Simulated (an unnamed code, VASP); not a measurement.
# Cross-check of SiNi between VASP and the unnamed code

Wanted: the spread between two codes on one cell, functional and k mesh.

Calculated with the unnamed code; plane waves, with VASP 6.6.1 beside it; single point at LDA, DFT+U.

## 1. The structure

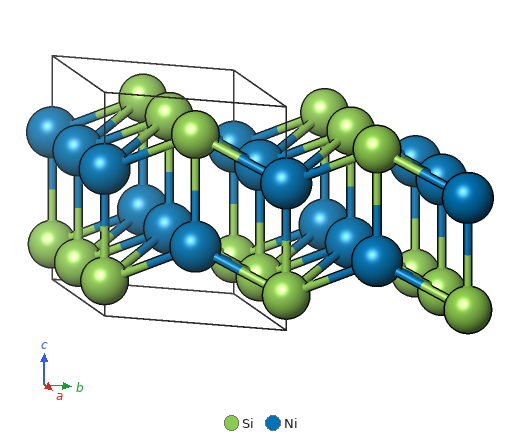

Start, viewed slightly off an axis; silicon green, nickel blue. 1×2×1 cells are drawn. Some periodic images of atoms are drawn too.

Coordinates:

```cif
data_structure
_symmetry_space_group_name_H-M 'Pmmn:1'
_symmetry_Int_Tables_number 59
_cell_length_a 2.9428
_cell_length_b 3.2803
_cell_length_c 4.6774
_cell_angle_alpha 90.000
_cell_angle_beta 90.000
_cell_angle_gamma 90.000
_cell_volume 45.15
loop_
_atom_site_label
_atom_site_type_symbol
_atom_site_symmetry_multiplicity
_atom_site_Wyckoff_symbol
_atom_site_fract_x
_atom_site_fract_y
_atom_site_fract_z
_atom_site_occupancy
Si1 Si 2 a 0.00000 0.00000 0.15686 1
Ni1 Ni 2 a 0.00000 0.00000 0.65750 1
```

## 2. The unnamed code: single point, LDA, DFT+U

The unnamed code runs on its default PAW (the set named soft_2) files.

With cell and atoms fixed, the geometry can't cause a difference; cores, projectors, grids and the points listed under the comparison can.

File input.yaml:

```yaml
crystal:
  lattice:
    - [5.88554132, 0.0, 0.0]
    - [2.94277066, 3.28032554, 0.0]
    - [0.0, 0.0, 4.67744676]
  atoms:
    - { symbol: Si, position: [0.0, 0.0, 0.15685684] }
    - { symbol: Si, position: [0.5, 0.0, 0.15685684] }
    - { symbol: Si, position: [0.0, 0.5, 0.84314316] }
    - { symbol: Si, position: [0.5, 0.5, 0.84314316] }
    - { symbol: Ni, position: [0.0, 0.0, 0.65750441], spin: 1.0 }
    - { symbol: Ni, position: [0.5, 0.0, 0.65750441], spin: -1.0 }
    - { symbol: Ni, position: [0.0, 0.5, 0.34249559], spin: 1.0 }
    - { symbol: Ni, position: [0.5, 0.5, 0.34249559], spin: -1.0 }
hamiltonian:
  xc: lda
  pseudopotentials: { kind: paw }
  hubbard: { sites: [{ species: Ni, l: d, u_eff: 4.0 }] }
magnetization:
  spin_polarized: true
kpoints:
  mp_grid: { grid: [7, 7, 5] }
scf:
  occupations: { method: fermi_dirac, width: 0.05 }
  n_extra_bands: 10
output:
  forces: true
  stress: true
  eigenvalues: true
```

The run is started by

```bash
$ dft run input.yaml --threads 4 --pin off --max-ram 9216MiB --backend cpu --events-out ev --progress --plain --runs-dir out
```

Numbers of over 12 decimals in the logs are rounded to 6 here.

Log:

```text
Si: projections on atomic orbitals take those of the free atom [Ne] 3s2 3p2, of charge +0.00 (hamiltonian.pseudopotentials.projection_atoms); the dataset's partial waves leave at most 6.1e-8 of an orbital's norm unspanned inside its sphere
Ni: projections on atomic orbitals take those of the free atom [Ne] 3s2 3p6 3d8 4s2, of charge +0.00 (hamiltonian.pseudopotentials.projection_atoms); the dataset's partial waves leave at most 1.6e-6 of an orbital's norm unspanned inside its sphere
scf.n_extra_bands = 10 over 44 filled bands (N_el = 88.0): the run solves 54 bands
Engine: dft, aarch64-unknown-linux-gnu
Pseudopotentials: kind: paw
Pseudopotential: Si, paw, valence charge 4, recommended cutoff 420 eV (normal), Si.paw
Pseudopotential: Ni, paw, valence charge 18, recommended cutoff 420 eV (normal), Ni.paw
Functional definition: SPW92
  exchange = slater_x
  correlation = pw_c
Crystal: 8 atoms, lattice volume = 90.305 Å³
Basis set: ecut = 420 eV, 1785 PW (Γ)
Bands: 54, of which v1, the nominal top of the filled ones, is band 44 counted from 1 (43 counted from 0)
Symmetry: 4 space group operations
Space group: P2/c (ITA 13), of the structure as read, at distance tolerance 4.5e-5 Å
Magnetic group: BNS 13.70 (UNI 77), of the structure as read, at distance tolerance 4.5e-5 Å
k-points: 75 of 245
Non-local potential: Si, projectors of the file, l = 0: 2, l = 1: 2, l = 2: 2
Non-local potential: Ni, projectors of the file, l = 0: 3, l = 1: 2, l = 2: 3, l = 3: 1
PAW form: soft (Blöchl's): semilocal exchange-correlation on the pseudo side does not see the compensation charge
PAW frozen core: Si, regenerated for the run's functional, and the local potential with it (the file was generated under x = pbe(κ = 0.804, μ = 0.219515), c = pbe(β = 0.066725))
PAW frozen core: Ni, regenerated for the run's functional, and the local potential with it (the file was generated under x = pbe(κ = 0.804, μ = 0.219515), c = pbe(β = 0.066725))
PAW one-centre angular grid: Si, 110 points (default); XC on 64 Gauss nodes
PAW one-centre angular grid: Ni, 590 points (default); XC on 64 Gauss nodes
Initial density: superposition of atomic densities (chi_scale 0.1, normalization cell)
Starting moments: Σ|m| = 4 μB on 4 of 8 sites
Starting magnetic order: antiferromagnet; a translation exchanges its spin sublattices: spin-degenerate at every k-point
Initial wavefunctions: pseudopotential atomic-orbital guess
Functional: x = slater, c = lda
SCF iter   1: F=—  HF=-25525.901789 eV  |F-HF|=—  |Δ(HF+E_count)|=         —  Δρ=9.49e-2 (↑9.49e-2 ↓9.49e-2)  dr2=1.64e1  dr2_m=3.62e0  M=0.000 μB ∫|m|=1.258 μB  β_m=0.30  ethr=3.10e-3  ⟨swp⟩=6.2  Hψ=14975  notcnv=0  defer=11
preconditioner: auto → Kerker (q_TF=auto, 2.717 Å⁻¹)  [metal: Δε(μ)=0.032 eV  Ē_g=8.621 eV  σ=0.050 eV  W_gap=0.16  n_scr=28 (ndim 8)  ℏωp=29.2 eV  f_vac=0.000  D(μ)=1.91/eV (n_scr^D=8)]
spin=Collinear: Kerker preconditioning applied to the charge; magnetization (m = ρ↑ − ρ↓) channel mixes plain (no charge-response kernel on spin).
SCF iter   2: F=—  HF=-25525.192621 eV  |F-HF|=—  |Δ(HF+E_count)|=   7.09e-1  Δρ=4.93e-2 (↑4.93e-2 ↓4.93e-2)  dr2=2.02e0  dr2_m=1.70e0  M=0.000 μB ∫|m|=1.312 μB  β_m=0.30  ethr=3.10e-3  ⟨swp⟩=3.5  Hψ=8422  notcnv=0  defer=177
SCF iter   3: F=—  HF=-25525.180870 eV  |F-HF|=—  |Δ(HF+E_count)|=   1.18e-2  Δρ=4.17e-2 (↑4.17e-2 ↓4.17e-2)  dr2=1.83e0  dr2_m=1.20e0  M=0.000 μB ∫|m|=1.065 μB  β_m=0.30  ethr=2.30e-3  ⟨swp⟩=2.0  Hψ=5234  notcnv=0  defer=171
SCF iter   4: F=—  HF=-25524.907702 eV  |F-HF|=—  |Δ(HF+E_count)|=   2.73e-1  Δρ=3.29e-2 (↑3.29e-2 ↓3.29e-2)  dr2=8.77e-1  dr2_m=6.08e-1  M=0.000 μB ∫|m|=1.049 μB  β_m=0.30  ethr=2.08e-3  ⟨swp⟩=3.1  Hψ=7054  notcnv=0  defer=172
SCF iter   5: F=—  HF=-25524.982141 eV  |F-HF|=—  |Δ(HF+E_count)|=   7.44e-2  Δρ=2.45e-2 (↑2.45e-2 ↓2.45e-2)  dr2=2.40e-2  dr2_m=4.89e-1  M=0.000 μB ∫|m|=0.841 μB  β_m=0.30  ethr=9.96e-4  ⟨swp⟩=2.1  Hψ=5291  notcnv=0  defer=175
SCF iter   6: F=—  HF=-25525.070984 eV  |F-HF|=—  |Δ(HF+E_count)|=   8.88e-2  Δρ=2.06e-2 (↑2.06e-2 ↓2.06e-2)  dr2=5.02e-2  dr2_m=3.36e-1  M=0.000 μB ∫|m|=0.718 μB  β_m=0.30  ethr=2.72e-5  ⟨swp⟩=2.0  Hψ=7693  notcnv=0  defer=176
SCF iter   7: F=—  HF=-25525.099941 eV  |F-HF|=—  |Δ(HF+E_count)|=   2.90e-2  Δρ=1.74e-2 (↑1.74e-2 ↓1.74e-2)  dr2=8.14e-3  dr2_m=2.45e-1  M=0.000 μB ∫|m|=0.594 μB  β_m=0.30  ethr=2.72e-5  ⟨swp⟩=2.0  Hψ=6525  notcnv=0  defer=176
SCF iter   8: F=—  HF=-25525.136507 eV  |F-HF|=—  |Δ(HF+E_count)|=   3.66e-2  Δρ=1.46e-2 (↑1.46e-2 ↓1.46e-2)  dr2=7.37e-3  dr2_m=1.73e-1  M=0.000 μB ∫|m|=0.498 μB  β_m=0.30  ethr=9.25e-6  ⟨swp⟩=2.0  Hψ=5954  notcnv=0  defer=176
SCF iter   9: F=—  HF=-25525.159554 eV  |F-HF|=—  |Δ(HF+E_count)|=   2.30e-2  Δρ=1.22e-2 (↑1.22e-2 ↓1.22e-2)  dr2=4.14e-3  dr2_m=1.21e-1  M=0.000 μB ∫|m|=0.418 μB  β_m=0.30  ethr=8.38e-6  ⟨swp⟩=2.0  Hψ=5789  notcnv=0  defer=176
SCF iter  10: F=—  HF=-25525.172756 eV  |F-HF|=—  |Δ(HF+E_count)|=   1.32e-2  Δρ=1.01e-2 (↑1.01e-2 ↓1.01e-2)  dr2=1.74e-3  dr2_m=8.45e-2  M=0.000 μB ∫|m|=0.351 μB  β_m=0.30  ethr=4.70e-6  ⟨swp⟩=1.8  Hψ=5003  notcnv=0  defer=176
[...]
spin-set hold released at iteration 10 (site moments contracting): the magnetisation degrees of freedom join the quasi-Newton model from the next iteration; the mixer history was flushed
[...]
SCF iter  12: F=—  HF=-25525.199092 eV  |F-HF|=—  |Δ(HF+E_count)|=   1.78e-2  Δρ=3.58e-3 (↑3.58e-3 ↓3.58e-3)  dr2=1.02e-2  dr2_m=6.93e-3  M=0.000 μB ∫|m|=0.104 μB  β_m=0.47  ethr=4.17e-7  ⟨swp⟩=3.1  Hψ=9352  notcnv=0  defer=176
SCF iter  13: F=—  HF=-25525.199290 eV  |F-HF|=—  |Δ(HF+E_count)|=   1.97e-4  Δρ=5.86e-4 (↑5.86e-4 ↓5.86e-4)  dr2=5.83e-4  dr2_m=5.18e-5  M=0.000 μB ∫|m|=0.009 μB  β_m=0.73  ethr=4.17e-7  ⟨swp⟩=2.8  Hψ=8853  notcnv=0  defer=177
SCF iter  14: F=—  HF=-25525.199569 eV  |F-HF|=—  |Δ(HF+E_count)|=   2.79e-4  Δρ=4.76e-4 (↑4.76e-4 ↓4.76e-4)  dr2=5.13e-4  dr2_m=8.46e-6  M=0.000 μB ∫|m|=0.004 μB  β_m=0.87  ethr=4.17e-7  ⟨swp⟩=1.0  Hψ=3873  notcnv=0  defer=177
SCF iter  15: F=—  HF=-25525.199538 eV  |F-HF|=—  |Δ(HF+E_count)|=   3.12e-5  Δρ=5.67e-5 (↑5.67e-5 ↓5.67e-5)  dr2=8.33e-6  dr2_m=2.42e-7  M=0.000 μB ∫|m|=0.001 μB  β_m=0.80  ethr=4.17e-7  ⟨swp⟩=2.0  Hψ=5032  notcnv=0  defer=177
SCF iter  16: F=—  HF=-25525.199538 eV  |F-HF|=—  |Δ(HF+E_count)|=   2.81e-7  Δρ=3.17e-5 (↑3.17e-5 ↓3.17e-5)  dr2=1.97e-6  dr2_m=4.96e-8  M=0.000 μB ∫|m|=0.000 μB  β_m=0.90  ethr=9.47e-9  ⟨swp⟩=2.0  Hψ=5657  notcnv=0  defer=177
iter 17 did not close the SCF: its close was put off for a magnetic moment that had not settled (scf_convergence_deferred on its scf_iter line)
SCF iter  17: F=-25525.199537 eV  HF=-25525.199538 eV  |F-HF|=4.39e-8  |Δ(HF+E_count)|=   2.43e-8  Δρ=5.99e-6 (↑5.99e-6 ↓5.99e-6)  dr2=5.35e-8  dr2_m=6.34e-9  M=0.000 μB ∫|m|=0.000 μB  β_m=0.90  ethr=1.14e-10  ⟨swp⟩=9.6  Hψ=18902  notcnv=0
iter 18 did not close the SCF: its close was put off for a magnetic moment that had not settled (scf_convergence_deferred on its scf_iter line)
SCF iter  18: F=-25525.199538 eV  HF=-25525.199538 eV  |F-HF|=3.93e-10  |Δ(HF+E_count)|=   2.38e-9  Δρ=7.29e-7 (↑7.29e-7 ↓7.29e-7)  dr2=6.10e-10  dr2_m=1.53e-10  M=0.000 μB ∫|m|=0.000 μB  β_m=0.95  ethr=6.08e-11  ⟨swp⟩=2.2  Hψ=12572  notcnv=0
SCF iter  19: F=-25525.199538 eV  HF=-25525.199538 eV  |F-HF|=7.28e-12  |Δ(HF+E_count)|=  1.60e-10  Δρ=5.21e-8 (↑5.21e-8 ↓5.21e-8)  dr2=3.06e-12  dr2_m=1.48e-12  M=0.000 μB ∫|m|=0.000 μB  ethr=1.00e-12  ⟨swp⟩=1.2  Hψ=9836  notcnv=0
SCF 1 converged in 19 iterations: F = -25525.199538 eV  dr2 = 3.06e-12
  greatest PAW one-centre occupation: 1.002 electrons in one spin orbital (limit 2), on the Ni atom at site 7 (counted from 0), in its partial waves of l = 1
WARN: the starting moments were not kept: the SCF closed with an absolute magnetisation of 1.1e-6 μB, where they sum to 4 μB in size (4 sites). That is at most 0.1 of that sum. Measured as dr2_m measures the in/out step, that magnetisation stands 3.3e-13 eV from none, at or under the dr2_threshold of 1.0e-7 eV: it is no larger than a step whose dr2_m would equal this threshold. The system may hold no moment; this SCF [...]
SCF converged after 19 iterations
Magnetization: 0.0000 μB (44.0000 up, 44.0000 down)
Absolute magnetization: 0.0000 μB (∫|ρ↑−ρ↓|, with the PAW one-centre terms)
Spin contamination: 0.0000 ħ² per cell (⟨S²⟩ above its minimum at these occupations)
Per-site moments (μB) at R_I (Å): [(7.137673999753351e-9, 0.963474), (-7.137673999753347e-9, 0.963474), (7.137674149929286e-9, 0.963474), (-7.137674149929284e-9, 0.963474), (9.565915021215384e-8, 0.963474), (-9.565915021215383e-8, 0.963474), (9.5659150081937e-8, 0.963474), (-9.5659150081937e-8, 0.963474)]
Free energy (F): -25525.199538 eV
Harris-Foulkes:  -25525.199538 eV  (|F-HF|=7.28e-12)
Internal energy: -25525.181376 eV  (E = F + TS)
E sigma→0 (E₀):  -25525.190457 eV
Entropy (-TS):   -0.018161 eV (-2.270 meV/atom)
Fermi energy:    15.626616 eV
--- Per-component energies (eV) ---
  E_band       = -1196.299491
  E_kinetic    = 1330.390241
  E_local      = -17823.141817  (includes V_loc(G=0)·N_el)
  E_nonlocal   = 2682.331641
  E_hartree    = 7734.339049
  E_xc         = -568.583541
  E_vxc        = -641.122892  (∫ρ·V_xc dr)
  E_hubbard    = 6.974471  (on-site DFT+U / exact-exchange correction)
  E_vhub       = -58.204486  (the Hubbard potential's part of the band-sum identity)
  E_paw        = -8219.457860  (= ΣΔE_a)
  E_vpaw       = -2155.232114  (= ΣTr[D̂ρ^β])
  E_aug_tail   = 0.001861  (compensation charges beyond the density's cutoff)
  E_ewald      = -10670.109226
  E_core_change = 2.073805  (= ΣΔE_core)
  E_smearing   = -0.018161  (= −TS)
  E_closure    = -0.000000  (closes the sum)
  Σ components = -25525.199538   (vs F -25525.199538, Δ=0.00e0)
--- Forces (eV/Å), atoms counted from 1 ---
  atom   1  Si     0.00000000     0.00000000     0.28488339
  atom   2  Si     0.00000000     0.00000000     0.28488339
  atom   3  Si     0.00000000     0.00000000    -0.28488339
  atom   4  Si     0.00000000     0.00000000    -0.28488339
  atom   5  Ni     0.00000000     0.00000000    -0.01394604
  atom   6  Ni     0.00000000     0.00000000    -0.01394604
  atom   7  Ni     0.00000000     0.00000000     0.01394604
  atom   8  Ni     0.00000000     0.00000000     0.01394604
  max |Σ_I F_I| component: 1.73e-18 eV/Å
--- Stress (GPa, compression-positive) ---
       -5.430380      -0.000009       0.000000
       -0.000009      -5.608779       0.000000
        0.000000       0.000000      -6.645758
  P = ⅓ Tr σ = -5.8950 GPa (-58.950 kbar)
--- Band table (eV; the first three rows and the last of 150) ---
  k-point 0 ↑: bands = [... 40 lower, 13.3509, 13.7859, 13.7859, 14.4692, 17.1223, 17.4611, 17.4611, 17.8385, ... 6 higher]
  k-point 1 ↑: bands = [... 40 lower, 13.8026, 13.8026, 14.5237, 15.0560, 16.7042, 16.7042, 17.1543, 17.1543, ... 6 higher]
  k-point 2 ↑: bands = [... 40 lower, 13.8199, 13.8199, 15.3354, 15.3354, 16.3313, 16.9187, 16.9187, 17.0927, ... 6 higher]
  k-point 74 ↓: bands = [... 40 lower, 13.7937, 14.1961, 14.3094, 15.6399, 16.2711, 16.3777, 18.2594, 18.6132, ... 6 higher]
Occupation matrices written to <dir>
```

Run time: 70 s. Hardware: 4 threads of Arm Neoverse N1, shared host; peak memory 1.1 GiB.

The run ends at a pressure of -5.89 GPa, with forces up to 0.28 eV/Å.

[end of part 1 of 2]

[Lines on the potential files, build, host, timing and source positions are cut from VASP's logs without a mark.]

[Logs are printed without paths, hosts, clocks, repeated set-up lines and the standing remarks that a program may print on its own settings, such as how far it seeks lower states.]

[Hosts, paths, dates, database ids (printed as entryN), source tags and the programs' standing remarks are cut or masked in the printed files.]
